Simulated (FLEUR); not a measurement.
# Collinear magnetic orders of SmAs with FLEUR, part 2 of 3

Aim: find out whether SmAs carries moments, and which collinear order costs least.

FLEUR MaX-R8.1; PBE with U = 6.7 eV, J = 0.7 eV on Sm f; all-electron FLAPW, Dirac cores, scalar-relativistic bands.

So far. Step 2 (Run 1 (ferro +)): After 26 cycles the largest moment stands at 5.38 μB.

## 3. Start 2: antiferro q=(0,1/2,1/2) +-

An opposed order shows whether neighbours prefer unlike signs.

The cell is doubled to 4 atoms to hold this order. The mesh is halved along the doubled vector, so that both cells sample the same points. The k list default-1 (kpts.xml, not shown) is a Γ-centred 8×4×8 mesh.

File inp.xml:

```
<?xml version="1.0" encoding="UTF-8" standalone="no"?>
<fleurInput fleurInputVersion="0.39">
   <comment>
      SmAs
   </comment>
   <calculationSetup>
      <cutoffs Kmax="3.6" Gmax="10.8" GmaxXC="10.8" numbands="0"/>
      <scfLoop itmax="130" minDistance="0.0001" maxIterBroyd="15" imix="Anderson" alpha="0.05" precondParam="0.0" spinf="2.0" sdNocoIR="T"/>
      <coreElectrons ctail="T" frcor="F" kcrel="0" coretail_lmax="0"/>
      <xcFunctional name="pbe" relativisticCorrections="F"/>
      <magnetism jspins="2"/>
      <soc l_soc="F" theta="0.0" phi="0.0" spav="F"/>
      <expertModes spex="0" secvar="F"/>
      <geometryOptimization l_f="F" forcealpha="1.0" forcemix="BFGS" epsdisp="0.00001" epsforce="0.00001"/>
      <ldaU l_linMix="F" mixParam="0.05" spinf="1.0"/>
   </calculationSetup>
   <cell>
      <bzIntegration valenceElectrons="62.0" mode="hist" fermiSmearingEnergy="0.00183747">
         <kPointListSelection listName="default-1"/>
         <xi:include xmlns:xi="http://www.w3.org/2001/XInclude" href="kpts.xml"> </xi:include>
      </bzIntegration>
      <xi:include xmlns:xi="http://www.w3.org/2001/XInclude" href="sym.xml"> </xi:include>
      <bulkLattice scale="1.0">
         <bravaisMatrix>
            <row-1>    0.0000000000000000     5.5945341918783003     5.5945341918783003</row-1>
            <row-2>   11.1890683837566005     0.0000000000000000    11.1890683837566005</row-2>
            <row-3>   11.1890683837566005     5.5945341918783003     5.5945341918783003</row-3>
         </bravaisMatrix>
      </bulkLattice>
   </cell>
   <atomSpecies>
      <species name="Samarium (5.001" element="Sm" atomicNumber="62">
         <mtSphere radius="2.73" gridPoints="903" logIncrement="0.015"/>
         <atomicCutoffs lmax="10" lnonsphr="8"/>
         <electronConfig flipSpins="F">
            <coreConfig>(1s1/2) (2s1/2) (2p1/2) (2p3/2) (3s1/2) (3p1/2) (3p3/2) (4s1/2) (3d3/2) (3d5/2) (4p1/2) (4p3/2) (4d3/2) (4d5/2)</coreConfig>
            <valenceConfig>(5s1/2) (5p1/2) (5p3/2) (6s1/2) (4f5/2) (4f7/2)</valenceConfig>
            <stateOccupation state="(4f5/2)" spinUp="2.0719285714286" spinDown="0.4995"/>
            <stateOccupation state="(4f7/2)" spinUp="3.4285714285714" spinDown="0.0"/>
         </electronConfig>
         <energyParameters s="6" p="6" d="5" f="4"/>
         <ldaU l="3" U="6.7" J="0.7" l_amf="F"/>
         <lo type="SCLO" l="0" n="5" eDeriv="0"/>
         <lo type="SCLO" l="1" n="5" eDeriv="0"/>
      </species>
      <species name="Samarium (-5.001" element="Sm" atomicNumber="62">
         <mtSphere radius="2.73" gridPoints="903" logIncrement="0.015"/>
         <atomicCutoffs lmax="10" lnonsphr="8"/>
         <electronConfig flipSpins="F">
            <coreConfig>(1s1/2) (2s1/2) (2p1/2) (2p3/2) (3s1/2) (3p1/2) (3p3/2) (4s1/2) (3d3/2) (3d5/2) (4p1/2) (4p3/2) (4d3/2) (4d5/2)</coreConfig>
            <valenceConfig>(5s1/2) (5p1/2) (5p3/2) (6s1/2) (4f5/2) (4f7/2)</valenceConfig>
            <stateOccupation state="(4f5/2)" spinUp="0.4995" spinDown="2.0719285714286"/>
            <stateOccupation state="(4f7/2)" spinUp="0.0" spinDown="3.4285714285714"/>
         </electronConfig>
         <energyParameters s="6" p="6" d="5" f="4"/>
         <ldaU l="3" U="6.7" J="0.7" l_amf="F"/>
         <lo type="SCLO" l="0" n="5" eDeriv="0"/>
         <lo type="SCLO" l="1" n="5" eDeriv="0"/>
      </species>
      <species name="Arsenic (As)" element="As" atomicNumber="33">
         <mtSphere radius="2.73" gridPoints="903" logIncrement="0.014"/>
         <atomicCutoffs lmax="10" lnonsphr="8"/>
         <electronConfig flipSpins="F">
            <coreConfig>(1s1/2) (2s1/2) (2p1/2) (2p3/2) (3s1/2) (3p1/2) (3p3/2)</coreConfig>
            <valenceConfig>(4s1/2) (3d3/2) (3d5/2) (4p1/2) (4p3/2)</valenceConfig>
            <stateOccupation state="(4p1/2)" spinUp="0.500000" spinDown="0.500000"/>
            <stateOccupation state="(4p3/2)" spinUp="1.000000" spinDown="1.000000"/>
         </electronConfig>
         <energyParameters s="4" p="4" d="3" f="4"/>
      </species>
   </atomSpecies>
   <atomGroups>
      <atomGroup species="Samarium (5.001">
         <relPos label="                   1">.0000000000 .0000000000 .0000000000</relPos>
         <force calculate="T" relaxXYZ="TTT"/>
      </atomGroup>
      <atomGroup species="Samarium (-5.001">
         <relPos label="                   2">.0000000000 1.000/2.000 .0000000000</relPos>
         <force calculate="T" relaxXYZ="TTT"/>
      </atomGroup>
      <atomGroup species="Arsenic (As)">
         <relPos label="                   3">1.000/2.000 .0000000000 1.000/2.000</relPos>
         <force calculate="T" relaxXYZ="TTT"/>
      </atomGroup>
      <atomGroup species="Arsenic (As)">
         <relPos label="                   4">1.000/2.000 1.000/2.000 1.000/2.000</relPos>
         <force calculate="T" relaxXYZ="TTT"/>
      </atomGroup>
   </atomGroups>
   <output dos="F" band="F" slice="F">
      <bandDOS minEnergy="-.5*Htr" maxEnergy="0.5*Htr" sigma="0.015" storeEVData="T"/>
      <plotting iplot="0" polar="F">
         <plot TwoD="T" vec1="  1.0  0.0  0.0" vec2="  0.0  1.0  0.0" vec3="  0.0  0.0  1.0" zero="  0.0  0.0  0.0" file="plot"/>
      </plotting>
      <moessbauerParams electricFieldGradient="F" isomerShift="F" coreHyperfine="F" valenceHyperfine="F"/>
   </output>
</fleurInput>
```

File crystal.txt:

```
SmAs
&input film=F cartesian=F /
0.00000000000  2.96050000000  2.96050000000
5.92100000000  0.00000000000  5.92100000000
5.92100000000  2.96050000000  2.96050000000
1.8897261246
1.0 1.0 1.0

4
62 0.00000000000  0.00000000000  0.00000000000 : 5.001
62 0.00000000000  0.50000000000  0.00000000000 : -5.001
33 0.50000000000  0.00000000000  0.50000000000
33 0.50000000000  0.50000000000  0.50000000000

&kpt div1=8 div2=4 div3=8 gamma=T /
```

The run is started by

```sh
$ OMP_NUM_THREADS=1 inpgen -f crystal.txt > inpgen.log  # inp.xml is then edited as shown
$ OMP_NUM_THREADS=1 mpirun -n 4 fleur_MPI > fleur.log
```

Output:

```text
[banner, memory and clock lines left out]
Welcome to FLEUR        (www.flapw.de)
      MaX-Release 8.1          (www.max-centre.eu)

 ========== k-point set info ==========
 Selected k-point list: default-1
 k-point list type: mesh
 0 x 0 x 0
 Number of k points: 80

 ------------Calculation Setup---------------------------
 Number of PE/node        :            4
 Number of OMP-threads    :            1
 k-points in parallel     :            4
 pe's per k-point         :            1
 No of k-point loops      :           20
 Eigenvalue solver        :       lapack
 Number of basis functions:          604
 Approximate size of matrices (H+S) per k-point:         0.005 GB
 Iteration:     1   Distance:      34.81994913 me/bohr^3
 Iteration:     2   Distance:      32.00244867 me/bohr^3
 Iteration:     3   Distance:      22.16723383 me/bohr^3
 Iteration:     4   Distance:      26.64823617 me/bohr^3
 Iteration:     5   Distance:      20.54495773 me/bohr^3
 Iteration:     6   Distance:       7.39765157 me/bohr^3
 Iteration:     7   Distance:       7.42974649 me/bohr^3
 Iteration:     8   Distance:       5.76250337 me/bohr^3
 Iteration:     9   Distance:       6.13742250 me/bohr^3
 Iteration:    10   Distance:       3.65791509 me/bohr^3
[... 34 iterations left out ...]
 Iteration:    45   Distance:       0.00042203 me/bohr^3
 Iteration:    46   Distance:       0.00036929 me/bohr^3
 Iteration:    47   Distance:       0.00036601 me/bohr^3
 Iteration:    48   Distance:       0.00036782 me/bohr^3
 Iteration:    49   Distance:       0.00045357 me/bohr^3
 Iteration:    50   Distance:       0.00046381 me/bohr^3
 Iteration:    51   Distance:       0.00036549 me/bohr^3
 Iteration:    52   Distance:       0.00019619 me/bohr^3
 Iteration:    53   Distance:       0.00018856 me/bohr^3
 Iteration:    54   Distance:       0.00005909 me/bohr^3

 ********************************************************************
 Run finished successfully
 Stop message:
   all done
 ********************************************************************

--- out.xml (last complete iteration) ---
<iteration numberForCurrentRun="   54" overallNumber="   54">
         [... left out ...]
         <bandgap value="0.0158581879" units="eV"/>
         <sumValenceSingleParticleEnergies value="-25.9765683781" units="Htr"/>
         <FermiEnergy value="0.2997589970" units="Htr"/>
         <valenceDensity>
            <mtCharges spin="1">
               <mtCharge atomType="1" total="9.4283086" s="1.0516539" p="2.9434401" d="0.3935106" f="5.0371352"/>
               <mtCharge atomType="2" total="4.3412438" s="1.0447804" p="2.9236601" d="0.3276437" f="0.0425181"/>
               <mtCharge atomType="3" total="7.2972417" s="0.8172855" p="1.4626023" d="5.0080084" f="0.0064891"/>
               <mtCharge atomType="4" total="7.2641708" s="0.8155541" p="1.4303020" d="5.0083919" f="0.0068044"/>
            </mtCharges>
            <mtCharges spin="2">
               <mtCharge atomType="1" total="4.3412441" s="1.0447804" p="2.9236601" d="0.3276438" f="0.0425182"/>
               <mtCharge atomType="2" total="9.4283081" s="1.0516539" p="2.9434401" d="0.3935104" f="5.0371349"/>
               <mtCharge atomType="3" total="7.2641711" s="0.8155541" p="1.4303022" d="5.0083919" f="0.0068044"/>
               <mtCharge atomType="4" total="7.2972416" s="0.8172855" p="1.4626022" d="5.0080084" f="0.0064891"/>
            </mtCharges>
            <spinDependentCharge spin="1" total="31.0000000" interstitial="2.6690351" mtSpheres="28.3309649"/>
            <spinDependentCharge spin="2" total="31.0000000" interstitial="2.6690352" mtSpheres="28.3309648"/>
            <totalCharge value="62.0000000000"/>
         </valenceDensity>
         [... left out ...]
         <magneticMomentsInMTSpheres units="muBohr">
            <globalMagMoment atomType="1" vec="0.00000   0.00000   5.08707"/>
            <localMagMoment atomType="1" vec="0.00000   0.00000   5.08707"/>
            <globalMagMoment atomType="2" vec="0.00000   0.00000  -5.08707"/>
            <localMagMoment atomType="2" vec="0.00000   0.00000  -5.08707"/>
            <globalMagMoment atomType="3" vec="0.00000   0.00000   0.03307"/>
            <localMagMoment atomType="3" vec="0.00000   0.00000   0.03307"/>
            <globalMagMoment atomType="4" vec="0.00000   0.00000  -0.03307"/>
            <localMagMoment atomType="4" vec="0.00000   0.00000  -0.03307"/>
         </magneticMomentsInMTSpheres>
         [... left out ...]
         <totalEnergy value="   -25391.8536385462" units="Htr">
            <sumOfEigenvalues value="   -15466.4428381524">
               <coreElectrons value="-15440.4662697743"/>
               <valenceElectrons value="-25.9765683781"/>
            </sumOfEigenvalues>
            <densityCoulombPotentialIntegral value="-41883.6754461501"/>
            <densityEffectivePotentialIntegral value="-42720.2556710294"/>
            <chargeDenXCDenIntegral value="-640.9166960256"/>
            <FockExchangeEnergyValence value="0.0000000000"/>
            <FockExchangeEnergyCore value="0.0000000000"/>
         [... left out ...]
            <dftUCorrection value="-1.1091141217"/>
            <tkbTimesEntropy value="0.0000592797"/>
            <freeEnergy value="-25391.8536978258"/>
            <extrapolationTo0K value="-25391.8536681860"/>
         </totalEnergy>
         [... left out ...]
         <ldaUDensityMatrixConvergence>
            <distance spin="1" distance="0.000004"/>
            <distance spin="2" distance="0.000003"/>
         </ldaUDensityMatrixConvergence>
         <densityConvergence units="me/bohr^3">
            <chargeDensity spin="1" distance="0.0000316646"/>
            <chargeDensity spin="2" distance="0.0000364774"/>
            <overallChargeDensity distance="0.0000590879"/>
            <spinDensity distance="0.0000342801"/>
         </densityConvergence>
      </iteration>
```

The job ended after 6.2 min (4 MPI ranks of Intel Xeon Platinum 8488C (Sapphire Rapids), shared host; peak memory 0.57 GiB; 25 min of CPU time).

Spin moment in the muffin-tin sphere by atom:

```
atom  spin moment in the muffin-tin sphere (μB)
 Sm1                                       5.09
 Sm2                                      -5.09
 As3                                       0.03
 As4                                      -0.03
```

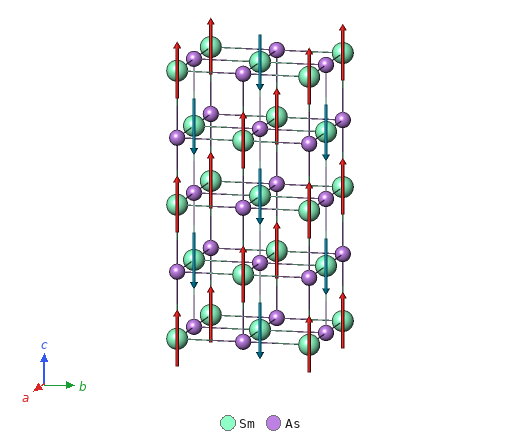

Spin moment in the muffin-tin sphere as arrows, the longest 5.09 μB. Up and down stand for the sign. Arrows give size and sign along the axis of quantisation, drawn up and down the page. The two directions have two colours. 1×1×2 conventional cells are drawn. Some periodic images of atoms are drawn too.

This step gave:

```yaml
free_energy: -690947.5385 eV
program_s_band_gap_on_this_mesh_in_a_metal_only_a_level_spacing: 0.01586 eV
magnetization: 0 μB
final_state: antiferromagnetic
```

It lies 1961 meV a seeded atom under the first start (under a U so large a difference can come mostly from another filling of the orbitals), and its largest moment is 5.09 μB against 5.38 μB.

## 4. Order 3, typed as antiferro q=(0,0,1/2) +-

Another pattern of signs weighs the neighbour shells otherwise.

This order needs a doubled cell of 4 atoms. The mesh is halved along the doubled vector, so that both cells sample the same points. The k list default-1 (kpts.xml, not shown) is a Γ-centred 8×8×4 mesh.

Changes to inp.xml since step 3:

```diff
@@ -25,4 +25,4 @@
             <row-1>    0.0000000000000000     5.5945341918783003     5.5945341918783003</row-1>
-            <row-2>   11.1890683837566005     0.0000000000000000    11.1890683837566005</row-2>
-            <row-3>   11.1890683837566005     5.5945341918783003     5.5945341918783003</row-3>
+            <row-2>    5.5945341918783003     0.0000000000000000     5.5945341918783003</row-2>
+            <row-3>   11.1890683837566005    11.1890683837566005     0.0000000000000000</row-3>
          </bravaisMatrix>
@@ -77,3 +77,3 @@
       <atomGroup species="Samarium (-5.001">
-         <relPos label="                   2">.0000000000 1.000/2.000 .0000000000</relPos>
+         <relPos label="                   2">.0000000000 .0000000000 1.000/2.000</relPos>
          <force calculate="T" relaxXYZ="TTT"/>
@@ -81,7 +81,4 @@
       <atomGroup species="Arsenic (As)">
-         <relPos label="                   3">1.000/2.000 .0000000000 1.000/2.000</relPos>
-         <force calculate="T" relaxXYZ="TTT"/>
-      </atomGroup>
-      <atomGroup species="Arsenic (As)">
-         <relPos label="                   4">1.000/2.000 1.000/2.000 1.000/2.000</relPos>
+         <relPos label="                   3">1.000/2.000 1.000/2.000 1.000/4.000</relPos>
+         <relPos label="                   4">1.000/2.000 1.000/2.000 -1.000/4.000</relPos>
          <force calculate="T" relaxXYZ="TTT"/>
```

File crystal.txt:

```
SmAs
&input film=F cartesian=F /
0.00000000000  2.96050000000  2.96050000000
2.96050000000  0.00000000000  2.96050000000
5.92100000000  5.92100000000  0.00000000000
1.8897261246
1.0 1.0 1.0

4
62 0.00000000000  0.00000000000  0.00000000000 : 5.001
62 0.00000000000  0.00000000000  0.50000000000 : -5.001
33 0.50000000000  0.50000000000  0.25000000000
33 0.50000000000  0.50000000000  0.75000000000

&kpt div1=8 div2=8 div3=4 gamma=T /
```

Output:

```text
[banner, memory and clock lines left out]
Welcome to FLEUR        (www.flapw.de)
      MaX-Release 8.1          (www.max-centre.eu)

 ========== k-point set info ==========
 Selected k-point list: default-1
 k-point list type: mesh
 0 x 0 x 0
 Number of k points: 80

 [... set-up left out ...]
 Iteration:     1   Distance:      34.81471035 me/bohr^3
 Iteration:     2   Distance:      31.99860958 me/bohr^3
 Iteration:     3   Distance:      22.13214022 me/bohr^3
 Iteration:     4   Distance:      25.20915782 me/bohr^3
 Iteration:     5   Distance:      19.71203111 me/bohr^3
[...]
[... left out ...]
            <freeEnergy value="-25391.8540138560"/>
            <extrapolationTo0K value="-25391.8539867901"/>
         </totalEnergy>
         [... left out ...]
         <ldaUDensityMatrixConvergence>
            <distance spin="1" distance="0.000135"/>
            <distance spin="2" distance="0.000135"/>
         </ldaUDensityMatrixConvergence>
         <densityConvergence units="me/bohr^3">
            <chargeDensity spin="1" distance="0.0005379664"/>
            <chargeDensity spin="2" distance="0.0005380563"/>
            <overallChargeDensity distance="0.0007592802"/>
            <spinDensity distance="0.0007624425"/>
         </densityConvergence>
      </iteration>
```

The job ended after 13 min (4 MPI ranks; peak memory 0.57 GiB).

The run stopped without converging, so none of its numbers is a property of the system.

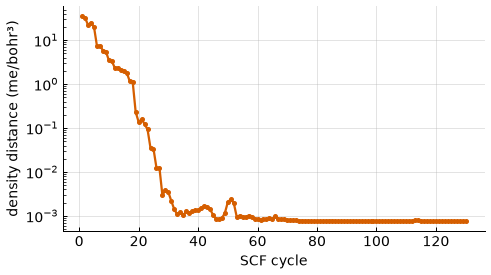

Distance of input and output densities by cycle.

After 130 cycles the density distance stands at 7.6e-4 me/bohr³, above the threshold of 0.0001.

(Continued in part 3 of 3.)

[Logs and program files are shortened in this print: banners, set-up blocks, solver, clock and traceback lines can be left out without a mark of their own.]

[Logs are printed without paths, hosts, clocks, repeated set-up lines and the standing remarks that a program may print on its own settings, such as how far it seeks lower states.]

[Hosts, paths, dates, database ids (printed as entryN), source tags and the programs' standing remarks are cut or masked in the printed files.]

[Where a cell is said to come from a database of computed structures, the database is the Materials Project.]
